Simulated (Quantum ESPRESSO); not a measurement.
# Simulated XPS, UPS and emission spectra of TiCo, part 7 of 15

What would valence photoemission of TiCo look like, and what sets its shape?

Quantum ESPRESSO 7.5; DFT, PBEsol, plane waves, ultrasoft GBRV pseudopotentials, scalar-relativistic (the session's first sound run).

So far. Step 5 (The base run: bands): Of the bands kept, 5 cross the Fermi level on this path, both spins counted. Step 6 (With LDA: self-consistent run): The run ends at a pressure of -15.46 GPa.

**8. Projected DOS and spectra**

Level of this step: DFT, LDA, plane waves, ultrasoft GBRV pseudopotentials, scalar-relativistic (Quantum ESPRESSO).

projwfc.x splits the states by atom and shell, which the spectra need, since each shell has its own cross section.

Contents of projwfc.in:

```
&projwfc
  prefix = 'pes'
  outdir = './tmp'
  filpdos = 'pes'
  ngauss = 0
  degauss = 0.00735
  DeltaE = 0.05
  Emin = -19.83
  Emax = 28.17
/
```

The run is started by

```bash
> OMP_NUM_THREADS=1 mpirun -n 4 projwfc.x -nk 4 -in projwfc.in > projwfc.out
```

What it wrote:

```text
[banner, memory and clock lines left out]
Program PROJWFC v.7.5 starts

          URL

     ./tmp/pes.save/

     IMPORTANT: XC functional enforced from input :
     Exchange-correlation= PZ
                           (   1   1   0   0   0   0   0)
     Any further DFT definition will be discarded
     Please, verify this is what you really want

     G-vector sticks info

     Check: negative core charge=   -0.000039

     negative rho (up, down):  7.873E-04 7.874E-04

     Gaussian broadening (read from input): ngauss,degauss=   0    0.007350

     Calling projwave ....

  Problem Sizes
  natomwfc =           23
  nbnd     =           24
  nkstot   =          572
  npwx     =          804
  nkb      =           36

     Atomic states used for projection
     (read from pseudopotential files):

     state #   1: atom   1 (Co ), wfc  1 (l=0 m= 1)
     state #   2: atom   1 (Co ), wfc  2 (l=1 m= 1)
     state #   3: atom   1 (Co ), wfc  2 (l=1 m= 2)
     state #   4: atom   1 (Co ), wfc  2 (l=1 m= 3)
     state #   5: atom   1 (Co ), wfc  3 (l=2 m= 1)
     state #   6: atom   1 (Co ), wfc  3 (l=2 m= 2)
     state #   7: atom   1 (Co ), wfc  3 (l=2 m= 3)
     state #   8: atom   1 (Co ), wfc  3 (l=2 m= 4)
     state #   9: atom   1 (Co ), wfc  3 (l=2 m= 5)
     state #  10: atom   1 (Co ), wfc  4 (l=0 m= 1)
     state #  11: atom   1 (Co ), wfc  5 (l=1 m= 1)
     state #  12: atom   1 (Co ), wfc  5 (l=1 m= 2)
     state #  13: atom   1 (Co ), wfc  5 (l=1 m= 3)
     state #  14: atom   2 (Ti ), wfc  1 (l=0 m= 1)
     state #  15: atom   2 (Ti ), wfc  2 (l=1 m= 1)
     state #  16: atom   2 (Ti ), wfc  2 (l=1 m= 2)
     state #  17: atom   2 (Ti ), wfc  2 (l=1 m= 3)
     state #  18: atom   2 (Ti ), wfc  3 (l=0 m= 1)
     state #  19: atom   2 (Ti ), wfc  4 (l=2 m= 1)
     state #  20: atom   2 (Ti ), wfc  4 (l=2 m= 2)
     state #  21: atom   2 (Ti ), wfc  4 (l=2 m= 3)
     state #  22: atom   2 (Ti ), wfc  4 (l=2 m= 4)
     state #  23: atom   2 (Ti ), wfc  4 (l=2 m= 5)

 k =   0.0000000000  0.0000000000  0.0000000000
==== e(   1) =   -78.01771 eV ====
     psi = 0.954*[#   1]+0.046*[#  18]
    |psi|^2 = 1.000
==== e(   2) =   -41.71634 eV ====
     psi = 0.333*[#   2]+0.333*[#   3]+0.333*[#   4]
    |psi|^2 = 1.000
==== e(   3) =   -41.71634 eV ====
     psi = 0.333*[#   2]+0.333*[#   3]+0.333*[#   4]
    |psi|^2 = 1.000
==== e(   4) =   -41.71634 eV ====
     psi = 0.333*[#   2]+0.333*[#   3]+0.333*[#   4]
    |psi|^2 = 1.000
==== e(   5) =   -40.39673 eV ====
     psi = 0.940*[#  14]+0.055*[#  10]+0.005*[#  18]
    |psi|^2 = 1.000
==== e(   6) =   -16.80407 eV ====
     psi = 0.329*[#  15]+0.329*[#  16]+0.329*[#  17]+0.004*[#  11]+0.004*[#  12]
          +0.004*[#  13]
    |psi|^2 = 1.000
==== e(   7) =   -16.80407 eV ====
     psi = 0.329*[#  15]+0.329*[#  16]+0.329*[#  17]+0.004*[#  11]+0.004*[#  12]
          +0.004*[#  13]
    |psi|^2 = 1.000
==== e(   8) =   -16.80407 eV ====
     psi = 0.329*[#  15]+0.329*[#  16]+0.329*[#  17]+0.004*[#  11]+0.004*[#  12]
          +0.004*[#  13]
    |psi|^2 = 1.000
==== e(   9) =     8.53333 eV ====
     psi = 0.523*[#  18]+0.413*[#  10]+0.044*[#  14]+0.020*[#   1]
    |psi|^2 = 1.000
==== e(  10) =    12.41501 eV ====
     psi = 0.310*[#   5]+0.310*[#   8]+0.176*[#  19]+0.176*[#  22]
    |psi|^2 = 0.972
==== e(  11) =    12.41501 eV ====
     psi = 0.310*[#   5]+0.310*[#   8]+0.176*[#  19]+0.176*[#  22]
    |psi|^2 = 0.972
==== e(  12) =    14.72799 eV ====
     psi = 0.292*[#   6]+0.292*[#   7]+0.292*[#   9]+0.041*[#  20]+0.041*[#  21]
          +0.041*[#  23]
    |psi|^2 = 0.997
==== e(  13) =    14.72799 eV ====
     psi = 0.292*[#   6]+0.292*[#   7]+0.292*[#   9]+0.041*[#  20]+0.041*[#  21]
          +0.041*[#  23]
    |psi|^2 = 0.997
==== e(  14) =    14.72799 eV ====
     psi = 0.292*[#   6]+0.292*[#   7]+0.292*[#   9]+0.041*[#  20]+0.041*[#  21]
          +0.041*[#  23]
    |psi|^2 = 0.997
==== e(  15) =    16.94820 eV ====
     psi = 0.309*[#  19]+0.309*[#  22]+0.186*[#   5]+0.186*[#   8]
    |psi|^2 = 0.990
==== e(  16) =    16.94820 eV ====
     psi = 0.309*[#  19]+0.309*[#  22]+0.186*[#   5]+0.186*[#   8]
    |psi|^2 = 0.990
[...]
psi = 0.291*[#  20]+0.291*[#  21]+0.291*[#  23]+0.041*[#   6]+0.041*[#   7]
          +0.041*[#   9]
[...]
psi = 0.291*[#  20]+0.291*[#  21]+0.291*[#  23]+0.041*[#   6]+0.041*[#   7]
          +0.041*[#   9]
[...]
psi = 0.291*[#  20]+0.291*[#  21]+0.291*[#  23]+0.041*[#   6]+0.041*[#   7]
          +0.041*[#   9]
[...]
psi = 0.312*[#  11]+0.312*[#  12]+0.312*[#  13]+0.004*[#  15]+0.004*[#  16]
          +0.004*[#  17]
[...]
psi = 0.312*[#  11]+0.312*[#  12]+0.312*[#  13]+0.004*[#  15]+0.004*[#  16]
          +0.004*[#  17]
[...]
psi = 0.312*[#  11]+0.312*[#  12]+0.312*[#  13]+0.004*[#  15]+0.004*[#  16]
          +0.004*[#  17]
[...]
psi = 0.014*[#  19]+0.014*[#  22]+0.003*[#   5]+0.003*[#   8]
[...]
psi = 0.014*[#  19]+0.014*[#  22]+0.003*[#   5]+0.003*[#   8]
[...]
k =   0.0000000000  0.0000000000  0.0500000000
[...]
psi = 0.955*[#   1]+0.044*[#  18]
[...]
psi = 0.333*[#   2]+0.333*[#   3]+0.333*[#   4]
[...]
psi = 0.333*[#   2]+0.333*[#   3]+0.333*[#   4]
[...]
psi = 0.333*[#   2]+0.333*[#   3]+0.333*[#   4]
[...]
psi = 0.937*[#  14]+0.053*[#  10]+0.004*[#  18]+0.002*[#  11]+0.002*[#  12]
          +0.002*[#  13]
[...]
psi = 0.329*[#  15]+0.329*[#  16]+0.329*[#  17]+0.004*[#  11]+0.004*[#  12]
          +0.004*[#  13]
[...]
psi = 0.329*[#  15]+0.329*[#  16]+0.329*[#  17]+0.004*[#  11]+0.004*[#  12]
          +0.004*[#  13]
[...]
psi = 0.329*[#  15]+0.329*[#  16]+0.329*[#  17]+0.004*[#  11]+0.004*[#  12]
          +0.004*[#  13]
[...]
+0.003*[#  12]+0.003*[#  13]
[...]
psi = 0.311*[#   5]+0.311*[#   8]+0.175*[#  19]+0.175*[#  22]
[...]
+0.002*[#  12]+0.002*[#  13]
[...]
psi = 0.310*[#  19]+0.310*[#  22]+0.185*[#   5]+0.185*[#   8]
[...]
psi = 0.308*[#  19]+0.308*[#  22]+0.186*[#   5]+0.186*[#   8]
[...]
+0.040*[#   9]+0.002*[#  11]+0.002*[#  12]+0.002*[#  13]
[...]
+0.040*[#   9]+0.002*[#  11]+0.002*[#  12]+0.002*[#  13]
[...]
+0.001*[#  16]+0.001*[#  17]
[...]
k =   0.0000000000  0.0000000000  0.3500000000
[...]
+0.001*[#  11]+0.001*[#  12]+0.001*[#  13]
[...]
+0.002*[#  15]+0.002*[#  16]+0.002*[#  17]
[...]
k =   0.0000000000  0.0000000000  0.4000000000
[...]
psi = 0.994*[#   1]+0.004*[#  18]
[...]
+0.002*[#  11]+0.002*[#  12]+0.002*[#  13]
[...]
+0.003*[#  15]+0.003*[#  16]+0.003*[#  17]
[...]
+0.018*[#  13]+0.002*[#  19]+0.002*[#  22]
[...]
k =   0.0000000000  0.0000000000  0.4500000000
[...]
psi = 0.998*[#   1]+0.001*[#  18]
[...]
+0.002*[#  11]+0.002*[#  12]+0.002*[#  13]
[...]
psi = 0.010*[#   5]+0.010*[#   8]
[...]
k =   0.0000000000  0.0000000000 -0.5000000000
[...]
psi = 0.999*[#   1]
[...]
psi = 0.490*[#   5]+0.490*[#   8]
[...]
psi = 0.484*[#  19]+0.484*[#  22]
[...]
psi = 0.010*[#   5]+0.010*[#   8]
[...]
k =   0.0000000000  0.0500000000  0.0500000000
[...]
psi = 0.955*[#   1]+0.043*[#  18]
[...]
psi = 0.310*[#  19]+0.310*[#  22]+0.184*[#   5]+0.184*[#   8]
[...]
psi = 0.308*[#  19]+0.308*[#  22]+0.186*[#   5]+0.186*[#   8]
[...]
psi = 0.012*[#  19]+0.012*[#  22]+0.003*[#   5]+0.003*[#   8]
[...]
k =   0.0000000000  0.0500000000  0.1000000000
[...]
psi = 0.957*[#   1]+0.039*[#  18]
[...]
psi = 0.313*[#  19]+0.313*[#  22]+0.180*[#   5]+0.180*[#   8]
[...]
k =   0.0000000000  0.0500000000  0.1500000000
[...]
psi = 0.319*[#  19]+0.319*[#  22]+0.173*[#   5]+0.173*[#   8]
[...]
k =   0.0000000000  0.0500000000  0.2000000000
[...]
k =   0.0000000000  0.0500000000  0.2500000000
[...]
k =   0.0000000000  0.0500000000  0.3000000000
[...]
k =   0.0000000000  0.0500000000  0.3500000000
[...]
k =   0.0000000000  0.0500000000  0.4000000000
[...]
psi = 0.993*[#   1]+0.004*[#  18]
[...]
k =   0.0000000000  0.0500000000  0.4500000000
[...]
psi = 0.997*[#   1]+0.001*[#  18]
[...]
psi = 0.322*[#  15]+0.322*[#  16]+0.322*[#  17]+0.030*[#  10]
[...]
k =   0.0000000000  0.0500000000 -0.5000000000
[...]
psi = 0.999*[#   1]
[...]
psi = 0.322*[#  15]+0.322*[#  16]+0.322*[#  17]+0.031*[#  10]
[...]
+0.028*[#  23]+0.001*[#   2]+0.001*[#   3]+0.001*[#   4]
[...]
k =   0.0000000000  0.1000000000  0.1000000000
[...]
+0.025*[#   9]+0.013*[#  11]+0.013*[#  12]+0.013*[#  13]
[...]
psi = 0.009*[#  19]+0.009*[#  22]+0.003*[#   5]+0.003*[#   8]
[...]
k =   0.0000000000  0.1000000000  0.1500000000
[...]
==== e(   9
[... cut ...]
[...]
+0.008*[#  10]+0.003*[#  15]+0.003*[#  16]+0.003*[#  17]
[...]
k =   0.3500000000  0.3500000000  0.4000000000
[...]
psi = 0.333*[#   2]+0.333*[#   3]+0.333*[#   4]
[...]
psi = 0.333*[#   2]+0.333*[#   3]+0.333*[#   4]
[...]
+0.001*[#  13]+0.001*[#   6]+0.001*[#   7]+0.001*[#   9]
[...]
+0.005*[#   9]+0.004*[#  19]+0.004*[#  22]+0.003*[#  10]
[...]
+0.003*[#   7]+0.003*[#   9]+0.001*[#  19]+0.001*[#  22]
[...]
k =   0.3500000000  0.3500000000  0.4500000000
[...]
psi = 0.332*[#   2]+0.332*[#   3]+0.332*[#   4]
[...]
psi = 0.333*[#   2]+0.333*[#   3]+0.333*[#   4]
[...]
psi = 0.333*[#   2]+0.333*[#   3]+0.333*[#   4]
[...]
+0.006*[#  13]
[...]
+0.005*[#  13]+0.002*[#  18]
[...]
+0.001*[#   9]
[...]
+0.001*[#  17]
[...]
+0.003*[#  15]+0.003*[#  16]+0.003*[#  17]+0.001*[#  14]
[...]
+0.005*[#   7]+0.005*[#   9]+0.001*[#  19]+0.001*[#  22]
[...]
+0.001*[#  20]+0.001*[#  21]+0.001*[#  23]
[...]
+0.001*[#  12]+0.001*[#  13]
[...]
+0.002*[#  17]
[...]
+0.002*[#  17]+0.001*[#   5]+0.001*[#   8]
[...]
+0.001*[#   7]+0.001*[#   9]
[...]
+0.007*[#   9]+0.002*[#   5]+0.002*[#   8]
[...]
+0.003*[#   9]+0.002*[#   5]+0.002*[#   8]
[...]
+0.004*[#   7]+0.004*[#   9]
[...]
k =   0.3500000000  0.3500000000 -0.5000000000
[...]
psi = 0.332*[#   2]+0.332*[#   3]+0.332*[#   4]
[...]
psi = 0.333*[#   2]+0.333*[#   3]+0.333*[#   4]
[...]
psi = 0.333*[#   2]+0.333*[#   3]+0.333*[#   4]
[...]
+0.006*[#  13]
[...]
+0.001*[#   9]
[...]
+0.005*[#  13]+0.002*[#  18]
[...]
+0.030*[#   5]+0.030*[#   8]
[...]
+0.002*[#  15]+0.002*[#  16]+0.002*[#  17]
[...]
+0.075*[#  11]+0.075*[#  12]+0.075*[#  13]
[...]
+0.005*[#   7]+0.005*[#   9]+0.003*[#  15]+0.003*[#  16]+0.003*[#  17]
          +0.002*[#  14]
[...]
+0.018*[#  10]+0.008*[#  11]+0.008*[#  12]+0.008*[#  13]+0.005*[#   6]
          +0.005*[#   7]+0.005*[#   9]
[...]
+0.021*[#  11]+0.021*[#  12]+0.021*[#  13]
    |psi|^2 = 0.999
==== e(  17) =    18.41293 eV ====
     psi = 0.449*[#  19]+0.449*[#  22]+0.026*[#   6]+0.026*[#   7]+0.026*[#   9]

    |psi|^2 = 0.974
==== e(  18) =    18.92870 eV ====
     psi = 0.436*[#  19]+0.436*[#  22]+0.019*[#   6]+0.019*[#   7]+0.019*[#   9]
          +0.016*[#  20]+0.016*[#  21]+0.016*[#  23]+0.009*[#  18]+0.001*[#  11]
          +0.001*[#  12]+0.001*[#  13]
    |psi|^2 = 0.992
==== e(  19) =    21.84136 eV ====
     psi = 0.119*[#  20]+0.119*[#  21]+0.119*[#  23]+0.114*[#  11]+0.114*[#  12]
          +0.114*[#  13]+0.076*[#  10]+0.029*[#   6]+0.029*[#   7]+0.029*[#   9]
          +0.002*[#  15]+0.002*[#  16]+0.002*[#  17]+0.002*[#   5]+0.002*[#   8]

    |psi|^2 = 0.872
==== e(  20) =    21.88419 eV ====
     psi = 0.166*[#  18]+0.106*[#  11]+0.106*[#  12]+0.106*[#  13]+0.085*[#  20]
          +0.085*[#  21]+0.085*[#  23]+0.046*[#  19]+0.046*[#  22]+0.035*[#   6]
          +0.035*[#   7]+0.035*[#   9]+0.002*[#  15]+0.002*[#  16]+0.002*[#  17]

    |psi|^2 = 0.943
==== e(  21) =    24.54020 eV ====
     psi = 0.735*[#  10]+0.050*[#  11]+0.050*[#  12]+0.050*[#  13]+0.010*[#  20]
          +0.010*[#  21]+0.010*[#  23]+0.007*[#   1]+0.001*[#   6]+0.001*[#   7]
          +0.001*[#   9]
    |psi|^2 = 0.925
==== e(  22) =    26.07620 eV ====
     psi = 0.021*[#  19]+0.021*[#  22]+0.009*[#   6]+0.009*[#   7]+0.009*[#   9]

    |psi|^2 = 0.069
==== e(  23) =    26.30445 eV ====
     psi = 0.232*[#  11]+0.232*[#  12]+0.232*[#  13]+0.093*[#  20]+0.093*[#  21]
          +0.093*[#  23]+0.004*[#   5]+0.004*[#   8]
    |psi|^2 = 0.984
==== e(  24) =    27.67708 eV ====
     psi = 0.537*[#  18]+0.073*[#  11]+0.073*[#  12]+0.073*[#  13]+0.031*[#  20]
          +0.03
```

The job ended after 2.8 s (4 MPI ranks of Arm Neoverse V1, shared host).

Numbers from this step:

```
share of occupied states in no projected shell : 0.0064 of the occupied states in the window
DOS at the Fermi level                         : 2.789 states/eV/cell
```

The DOS has structure finer than the step of the table below, so its rows give means over 2.5 eV, whole bins alone (the curve runs from -35.0 to 9.48 eV). Peaks (eV: height): total -33.12: 15.6, -2.32: 6.66, 0.78: 4.49, 2.38: 4.93; Co 3d -3.12: 1.98, -2.32: 4.91, -1.62: 4.93, -0.12: 1.68; Ti 3d -3.12: 0.907, -2.32: 1.27, 0.78: 2.68, 2.38: 4.12; Co 4p -3.12: 0.444, -1.52: 0.600, 0.78: 0.438, 8.68: 0.321; Co 4s -4.22: 0.497, -0.12: 0.137, 8.48: 0.640, 9.38: 0.262.

* holds the states left over by the projection beside any projected weight of its own. DOS against E, zero at the Fermi level; means over each step; 7 of 8 lines; values in states/eV/cell:

```csv
E (eV),total,Co 3d,Ti 3d,Co 4p,Co 4s,Ti 4s,Ti 4p*
-32.5,2.40,0.00250,7.3e-4,0.0334,0.00725,0.00155,0
-30.0,0,0,0,0,0,0,0
-27.5,0,0,0,0,0,0,0
-25.0,0,0,0,0,0,0,0
-22.5,0,0,0,0,0,0,0
-20.0,0,0,0,0,0,0,0
-17.5,0,0,0,0,0,0,0
-15.0,0,0,0,0,0,0,0
-12.5,0,0,0,0,0,0,0
-10.0,0,0,0,0,0,0,0
-7.5,0.0692,2.2e-4,2.8e-4,0.00903,0.0276,0.0315,5.8e-4
-5.0,0.577,0.0853,0.0869,0.110,0.194,0.0886,0.0114
-2.5,3.85,2.61,0.696,0.340,0.0726,0.0757,0.0569
0.0,2.45,0.969,1.14,0.258,0.0517,0.00925,0.0291
2.5,1.79,0.236,1.42,0.0932,0.00663,0.0118,0.0187
5.0,0.682,0.0377,0.334,0.231,0.0305,0.0257,0.0224
7.5,0.496,0.0132,0.102,0.156,0.157,0.0294,0.0388
```

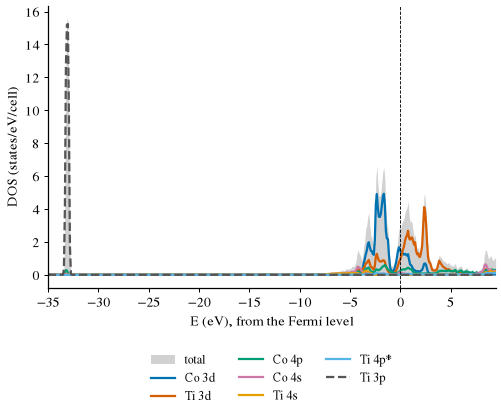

DOS against E.

Side by side:

```
                               quantity  this run  base run  difference
DOS at the Fermi level (states/eV/cell)    2.7893    2.1537       0.636
```

(Part 7 of 15 ends here.)

[Logs are printed without paths, hosts, clocks, repeated set-up lines and the standing remarks that a program may print on its own settings, such as how far it seeks lower states.]

[Hosts, paths, dates, database ids (printed as entryN), source tags and the programs' standing remarks are cut or masked in the printed files.]

[Maps of the electrostatic potential energy from the unnamed code leave out the sawtooth potential of an applied field or a dipole correction, so their vacuum need not be flat; work functions include it.]

[Peak lists hold at most the 14 tallest peaks of each spectrum; further lines can be left out.]
